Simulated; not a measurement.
# Run report: C3H8OSi, molecular dynamics (part 1 of 2)

System: C3H8OSi, SMILES C[SiH2]CC=O.
Method: RKS PBE-d3bjatm/def2-SVP.

The geometry comes from this level: PBE0-D4/def2-TZVP. Figures and captions count atoms from 1; the log counts them from 0 in places.

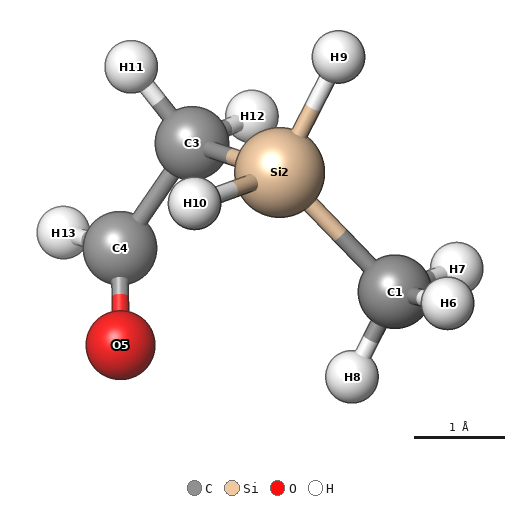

**Figure 1.** The structure as given in the input (ball-and-stick view, seen at a tilt; atoms are numbered from 1 in the order of the input). Bond lengths as drawn: C–C 1.50 Å, C–H 1.09 to 1.11 Å, C–O 1.20 Å, C–Si 1.87 to 1.89 Å and H–Si 1.49 Å.

**Input**
```yaml
crystal:
  periodic: [false, false, false]
  atoms:
    - {symbol: C, position_ang: [-1.554927, 0.834855, 0.608753]}
    - {symbol: Si, position_ang: [0.171945, 0.252860, 1.009250]}
    - {symbol: C, position_ang: [0.827440, -0.968665, -0.277774]}
    - {symbol: C, position_ang: [0.974763, -0.387733, -1.648462]}
    - {symbol: O, position_ang: [0.653117, 0.731240, -1.949232]}
    - {symbol: H, position_ang: [-1.930980, 1.494196, 1.394414]}
    - {symbol: H, position_ang: [-2.242757, -0.010163, 0.522824]}
    - {symbol: H, position_ang: [-1.558136, 1.382117, -0.335239]}
    - {symbol: H, position_ang: [0.178407, -0.468315, 2.314728]}
    - {symbol: H, position_ang: [1.119023, 1.393236, 1.117950]}
    - {symbol: H, position_ang: [1.798531, -1.378950, 0.027520]}
    - {symbol: H, position_ang: [0.172283, -1.847232, -0.353095]}
    - {symbol: H, position_ang: [1.411790, -1.062146, -2.416738]}
basis:
  gaussian: {orbitals: def2-SVP}
hamiltonian: {xc: {name: PBE}, dispersion: d3bjatm}
md: {timestep: 1 fs, n_steps: 20, ensemble: nve, temperature: 300, initial_velocities: maxwell_boltzmann, seed: 691}
```

Machine: 4 threads of Arm Neoverse V1, 23 GiB of memory available, shared host.

Launch command:
```bash
dft run in.yaml --threads 4 --pin off --events-out ev --progress --plain --max-ram 10444MiB
```

**Log**
```
Functional definition: PBE
  name "PBE"
  cite "Perdew, Burke & Ernzerhof, Phys. Rev. Lett. 77, 3865 (1996) doi:10.1103/PhysRevLett.77.3865"
  parent pbe
  parameter kappa = 0.804
  parameter beta = 0.06672455060314922
  exchange = pbe_x(kappa = kappa, mu = beta*pi^2/3)
  correlation = pbe_c(beta = beta)
1277 factors; their error is unknown
mean field evaluation 1: about -13136.4577 eV, gradient 7.3e1 eV
mean field evaluation 2: about -13116.3367 eV, gradient 1.1e2 eV
mean field evaluation 4: about -13148.6925 eV, gradient 1.1e1 eV
mean field evaluation 8: about -13148.9574 eV, gradient 1.6e-1 eV
mean field evaluation 16: about -13148.8867 eV, gradient 2.2e-4 eV
mean field -13148.88671028 eV, -483.2126739672 hartree, gradient 2.6e-5 eV, S^2 0.000000; 0 other end points of the search recorded, 0 dependent functions left out
the calculation of the forces begins
reference -13148.88674566 eV, -483.2126752673 hartree; 24, 24 occupied and 90, 90 virtual orbitals, 1277 factors
md step     0: t =     0.00 fs  T =   300.0 K  F+E_penalty+E_count = -13149.16487022 eV  E_kin = 0.426558 eV  conserved = -13148.73831223 eV  (28 SCF iters)
these checks for a lower state are left out or cut short: starts, cluster_reference, orbital_swaps, neighbouring_geometries, increment
1277 factors; their error is unknown
mean field -13148.85473480 eV, -483.2114988902 hartree, gradient 2.7e-5 eV, S^2 0.000000; 0 other end points of the search recorded, 0 dependent functions left out
[... from here on the field's lines of each further geometry are left out, up to the last ...]
md step     1: t =     1.00 fs  T =   279.1 K  F+E_penalty+E_count = -13149.13320232 eV  E_kin = 0.396788 eV  conserved = -13148.73641421 eV  (30 SCF iters, 3 dispersion substeps)
md step     2: t =     2.00 fs  T =   250.7 K  F+E_penalty+E_count = -13149.09114900 eV  E_kin = 0.356417 eV  conserved = -13148.73473186 eV  (30 SCF iters, 3 dispersion substeps)
md step     3: t =     3.00 fs  T =   231.1 K  F+E_penalty+E_count = -13149.06363095 eV  E_kin = 0.328597 eV  conserved = -13148.73503415 eV  (31 SCF iters, 3 dispersion substeps)
md step     4: t =     4.00 fs  T =   220.1 K  F+E_penalty+E_count = -13149.04867953 eV  E_kin = 0.312906 eV  conserved = -13148.73577346 eV  (32 SCF iters, 3 dispersion substeps)
md step     5: t =     5.00 fs  T =   210.6 K  F+E_penalty+E_count = -13149.03560004 eV  E_kin = 0.299505 eV  conserved = -13148.73609536 eV  (32 SCF iters, 3 dispersion substeps)
md step     6: t =     6.00 fs  T =   198.4 K  F+E_penalty+E_count = -13149.01838901 eV  E_kin = 0.282035 eV  conserved = -13148.73635423 eV  (32 SCF iters, 3 dispersion substeps)
md step     7: t =     7.00 fs  T =   181.1 K  F+E_penalty+E_count = -13148.99356156 eV  E_kin = 0.257451 eV  conserved = -13148.73611098 eV  (32 SCF iters, 3 dispersion substeps)
md step     8: t =     8.00 fs  T =   162.6 K  F+E_penalty+E_count = -13148.96613644 eV  E_kin = 0.231162 eV  conserved = -13148.73497416 eV  (31 SCF iters, 3 dispersion substeps)
md step     9: t =     9.00 fs  T =   152.8 K  F+E_penalty+E_count = -13148.95207345 eV  E_kin = 0.217280 eV  conserved = -13148.73479387 eV  (32 SCF iters, 3 dispersion substeps)
md step    10: t =    10.00 fs  T =   152.2 K  F+E_penalty+E_count = -13148.95284457 eV  E_kin = 0.216365 eV  conserved = -13148.73647919 eV  (32 SCF iters, 3 dispersion substeps)
md step    11: t =    11.00 fs  T =   147.2 K  F+E_penalty+E_count = -13148.94614037 eV  E_kin = 0.209273 eV  conserved = -13148.73686754 eV  (32 SCF iters, 3 dispersion substeps)
md step    12: t =    12.00 fs  T =   135.7 K  F+E_penalty+E_count = -13148.92771934 eV  E_kin = 0.192885 eV  conserved = -13148.73483393 eV  (31 SCF iters, 3 dispersion substeps)
md step    13: t =    13.00 fs  T =   134.7 K  F+E_penalty+E_count = -13148.92537309 eV  E_kin = 0.191454 eV  conserved = -13148.73391902 eV  (32 SCF iters, 3 dispersion substeps)
md step    14: t =    14.00 fs  T =   152.5 K  F+E_penalty+E_count = -13148.95214812 eV  E_kin = 0.216778 eV  conserved = -13148.73536973 eV  (32 SCF iters, 3 dispersion substeps)
md step    15: t =    15.00 fs  T =   176.7 K  F+E_penalty+E_count = -13148.98794730 eV  E_kin = 0.251293 eV  conserved = -13148.73665381 eV  (32 SCF iters, 3 dispersion substeps)
md step    16: t =    16.00 fs  T =   194.1 K  F+E_penalty+E_count = -13149.01259416 eV  E_kin = 0.275943 eV  conserved = -13148.73665157 eV  (32 SCF iters, 3 dispersion substeps)
md step    17: t =    17.00 fs  T =   202.7 K  F+E_penalty+E_count = -13149.02433686 eV  E_kin = 0.288256 eV  conserved = -13148.73608100 eV  (30 SCF iters, 3 dispersion substeps)
md step    18: t =    18.00 fs  T =   208.7 K  F+E_penalty+E_count = -13149.03200269 eV  E_kin = 0.296698 eV  conserved = -13148.73530433 eV  (32 SCF iters, 3 dispersion substeps)
md step    19: t =    19.00 fs  T =   220.1 K  F+E_penalty+E_count = -13149.04783686 eV  E_kin = 0.312973 eV  conserved = -13148.73486351 eV  (32 SCF iters, 3 dispersion substeps)
the calculation of the forces begins
reference -13148.80215190 eV, -483.2095665043 hartree; 24, 24 occupied and 90, 90 virtual orbitals, 1277 factors
1277 factors; their error is unknown
mean field evaluation 192: about -13148.8020 eV, gradient 2.5e-1 eV
mean field -13148.80211565 eV, -483.2095651720 hartree, gradient 1.3e-5 eV, S^2 0.000000; 1 other end points of the search recorded, 0 dependent functions left out
the calculation of the forces begins
reference -13148.80215190 eV, -483.2095665043 hartree; 24, 24 occupied and 90, 90 virtual orbitals, 1277 factors
md step    20: t =    20.00 fs  T =   239.8 K  F+E_penalty+E_count = -13149.07699732 eV  E_kin = 0.340930 eV  conserved = -13148.73606723 eV  (30 SCF iters, 3 dispersion substeps)
```

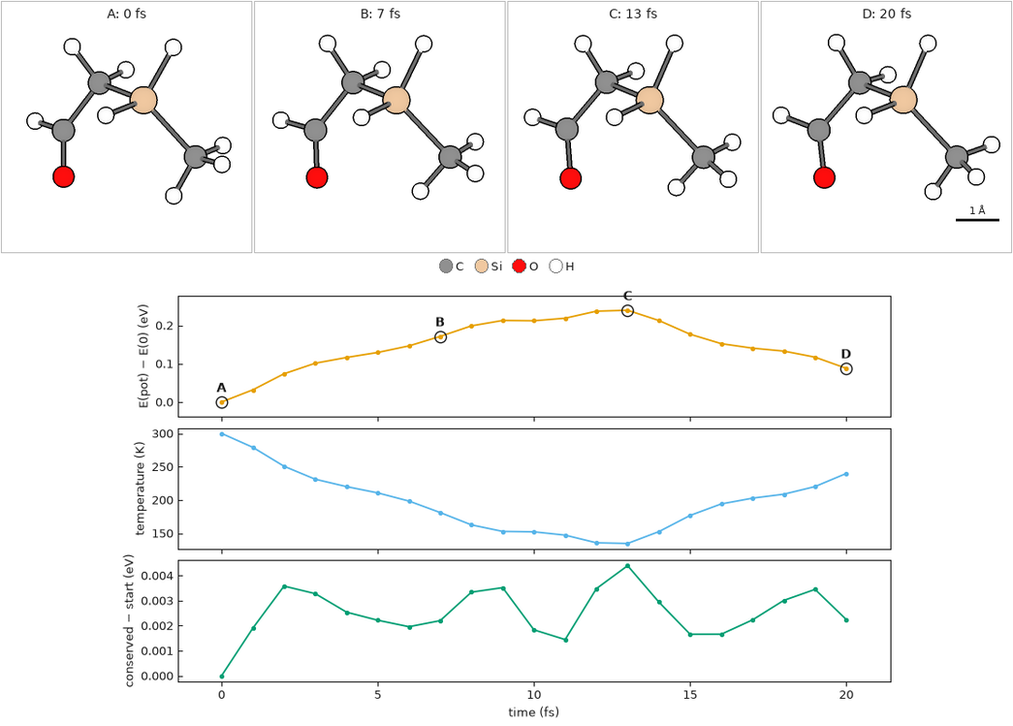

**Figure 2.** Frames of the molecular dynamics (ball-and-stick, seen at a tilt) above the curves, on which the letters mark them. The trajectory kept here has 21 frames over 20 fs. The temperature starts at 300 K, ranges from 135 to 300 K and averages 179 K over the second half. The potential energy ends 0.088 eV above its first value. The conserved quantity stays within 0.0044 eV. After an unweighted best fit of the last frame on the first, the root-mean-square displacement is 0.20 Å, and H13 has moved furthest (0.38 Å).

```
Total energy: -13149.07703357 eV, -483.2196682193 hartree
Atom 0 at    -1.580191     0.854431     0.646829 Å, force     0.426780    -0.419079    -1.480103 eV/Å
Atom 1 at     0.177213     0.253065     1.024664 Å, force    -0.157184    -0.498688    -0.100499 eV/Å
Atom 2 at     0.789785    -1.010672    -0.302062 Å, force     0.543858     0.716990    -0.112754 eV/Å
Atom 3 at     1.073144    -0.340689    -1.651320 Å, force     0.842810    -1.938690     0.712645 eV/Å
Atom 4 at     0.604084     0.712480    -1.978823 Å, force    -0.422179     1.134622    -0.616960 eV/Å
Atom 5 at    -1.933273     1.724540     1.168652 Å, force    -0.059149     1.014447     0.780577 eV/Å
Atom 6 at    -2.364165     0.099571     0.778840 Å, force    -0.109513    -0.519137     0.056167 eV/Å
Atom 7 at    -1.579391     1.133402    -0.450823 Å, force     0.038734    -0.180347     0.617494 eV/Å
Atom 8 at     0.316398    -0.547349     2.293488 Å, force    -0.174101     0.142178     0.168418 eV/Å
Atom 9 at     1.153936     1.380280     1.093321 Å, force     0.079069     0.169473    -0.032377 eV/Å
Atom 10 at     1.708831    -1.534524     0.064188 Å, force    -0.170784     0.102328    -0.130239 eV/Å
Atom 11 at     0.045639    -1.810776    -0.439255 Å, force    -0.319362    -0.250795    -0.111636 eV/Å
Atom 12 at     1.809109    -0.943651    -2.326084 Å, force    -0.518981     0.526698     0.249267 eV/Å
Dipole moment:    -0.021879    -0.359339     0.085691 e Å
```

**Trajectory as extended XYZ (Å, eV, eV/Å), 21 frames, from step=0 to step=20**
```
13
Properties=species:S:1:pos:R:3:forces:R:3 step=0 time_fs=0.0 energy=-13149.16487 temperature=300.0
C    -1.5549    0.8349    0.6088    0.1632  -0.0545   0.0586
Si    0.1719    0.2529    1.0092    0.0182   0.0057   0.0434
C     0.8274   -0.9687   -0.2778   -0.0361   0.2020  -0.0136
C     0.9748   -0.3877   -1.6485    0.1132  -0.6211   0.4054
O     0.6531    0.7312   -1.9492   -0.3811   1.3230  -0.3756
H    -1.9310    1.4942    1.3944   -0.1920   0.3327   0.3892
H    -2.2428   -0.0102    0.5228   -0.3379  -0.4201  -0.0436
H    -1.5581    1.3821   -0.3352    0.0123   0.2696  -0.4840
H     0.1784   -0.4683    2.3147    0.0019  -0.1415   0.2756
H     1.1190    1.3932    1.1179    0.2010   0.2488   0.0269
H     1.7985   -1.3789    0.0275    0.4564  -0.2413   0.1631
H     0.1723   -1.8472   -0.3531   -0.2960  -0.4471  -0.0110
H     1.4118   -1.0621   -2.4167    0.2768  -0.4561  -0.4343
13
Properties=species:S:1:pos:R:3:forces:R:3 step=1 time_fs=1.0 energy=-13149.13320 temperature=279.1
C    -1.5569    0.8389    0.6134   -0.1825  -0.1210   0.9275
Si    0.1727    0.2519    1.0071   -0.1359  -0.0445   0.1850
C     0.8263   -0.9712   -0.2777   -0.3860   0.1440  -0.1155
C     0.9776   -0.3817   -1.6483    0.2674  -1.1797   0.7215
O     0.6520    0.7274   -1.9507   -0.6336   1.9985  -0.4776
H    -1.9547    1.5349    1.3931    0.1204  -0.2397  -0.2146
H    -2.2330   -0.0273    0.5276   -0.2181  -0.1190   0.0190
H    -1.5319    1.3496   -0.3355   -0.0540   0.5367  -0.9152
H     0.1896   -0.4799    2.3057    0.0000  -0.1418   0.3031
H     1.1013    1.3956    1.1250    0.3367   0.3506   0.0173
H     1.7877   -1.3829    0.0369    0.6149  -0.3018   0.1830
H     0.1594   -1.8523   -0.3456   -0.1280  -0.2092  -0.0360
H     1.4305   -1.0383   -2.4106    0.3988  -0.6732  -0.5975
13
Properties=species:S:1:pos:R:3:forces:R:3 step=2 time_fs=2.0 energy=-13149.09115 temperature=250.7
C    -1.5590    0.8428    0.6187   -0.5045  -0.1103   1.2541
Si    0.1734    0.2510    1.0051   -0.2329  -0.0559   0.3754
C     0.8248   -0.9736   -0.2778   -0.5552  -0.0542  -0.1470
C     0.9807   -0.3767   -1.6476    0.4856  -1.7014   0.7757
O     0.6505    0.7248   -1.9524   -0.8289   2.4568  -0.5327
H    -1.9773    1.5733    1.3898    0.3790  -0.7103  -0.6617
H    -2.2254   -0.0456    0.5325   -0.0701   0.2300   0.0776
H    -1.5062    1.3222   -0.3446   -0.1190   0.5785  -0.9496
H     0.2009   -0.4928    2.2995   -0.0017  -0.1127   0.2791
H     1.0868    1.4013    1.1323    0.4140   0.3841   0.0030
H     1.7828   -1.3898    0.0481    0.5537  -0.2709   0.1327
H     0.1452   -1.8594   -0.3384    0.0802   0.0691  -0.0574
H     1.4531   -1.0208   -2.4102    0.3998  -0.7027  -0.5494
13
Properties=species:S:1:pos:R:3:forces:R:3 step=3 time_fs=3.0 energy=-13149.06363 temperature=231.1
C    -1.5615    0.8467    0.6251   -0.6549  -0.0332   0.9425
Si    0.1740    0.2501    1.0032   -0.2659  -0.0085   0.5990
C     0.8228   -0.9760   -0.2779   -0.5047  -0.3003  -0.1054
C     0.9841   -0.3730   -1.6462    0.7367  -2.0787   0.5639
O     0.6485    0.7237   -1.9545   -0.9310   2.6090  -0.5210
H    -1.9963    1.6049    1.3802    0.5334  -0.9882  -0.8768
H    -2.2185   -0.0616    0.5381    0.0382   0.5264   0.1213
H    -1.4816    1.3003   -0.3627   -0.2066   0.4134  -0.5488
H     0.2121   -0.5068    2.2960   -0.0042  -0.0580   0.2118
H     1.0762    1.4107    1.1396    0.4232   0.3345  -0.0183
H     1.7832   -1.3993    0.0606    0.3034  -0.1569   0.0179
H     0.1318   -1.8658   -0.3318    0.2604   0.2997  -0.0800
H     1.4794   -1.0101   -2.4151    0.2718  -0.5591  -0.3061
13
Properties=species:S:1:pos:R:3:forces:R:3 step=4 time_fs=4.0 energy=-13149.04868 temperature=220.1
C    -1.5646    0.8505    0.6322   -0.5746   0.0160   0.2096
Si    0.1745    0.2491    1.0015   -0.2439   0.0998   0.8319
C     0.8205   -0.9787   -0.2782   -0.2941  -0.4954  -0.0234
C     0.9881   -0.3710   -1.6444    0.9481  -2.1927   0.1785
O     0.6460    0.7241   -1.9569   -0.9192   2.4198  -0.4340
H    -2.0102    1.6270    1.3621    0.5665  -1.0430  -0.8578
H    -2.2111   -0.0727    0.5450    0.0699   0.7044   0.1455
H    -1.4589    1.2824   -0.3861   -0.3173   0.1699   0.0766
H     0.2233   -0.5213    2.2946   -0.0091   0.0139   0.1173
H     1.0698    1.4233    1.1467    0.3715   0.2086  -0.0466
H     1.7865   -1.4103    0.0732   -0.0276  -0.0040  -0.1257
H     0.1209   -1.8694   -0.3259    0.3653   0.4266  -0.1051
H     1.5084   -1.0047   -2.4228    0.0643  -0.3240   0.0333
13
Properties=species:S:1:pos:R:3:forces:R:3 step=5 time_fs=5.0 energy=-13149.03560 temperature=210.6
C    -1.5681    0.8543    0.6395   -0.2681  -0.0683  -0.6636
Si    0.1749    0.2482    1.0001   -0.1868   0.2525   1.0494
C     0.8179   -0.9817   -0.2784   -0.0171  -0.5638   0.0549
C     0.9929   -0.3708   -1.6424    1.0512  -1.9884  -0.2581
O     0.6429    0.7260   -1.9596   -0.7959   1.9229  -0.2788
H    -2.0186    1.6391    1.3358    0.4706  -0.8589  -0.6211
H    -2.2032   -0.0770    0.5532    0.0151   0.7338   0.1503
H    -1.4394    1.2661   -0.4088   -0.4272  -0.0317   0.6610
H     0.2344   -0.5357    2.2943   -0.0170   0.0920   0.0151
H     1.0668    1.4378    1.1534    0.2794   0.0326  -0.0797
H     1.7895   -1.4213    0.0846   -0.3219   0.1364  -0.2546
H     0.1135   -1.8688   -0.3210    0.3716   0.4269  -0.1315
H     1.5380   -1.0024   -2.4303   -0.1538  -0.0860   0.3569
```

Run time: the run behind this (13 atoms in its input) needed 26 s of wall time on 4 threads of Arm Neoverse V1. The machine was shared, and the program was a development build.
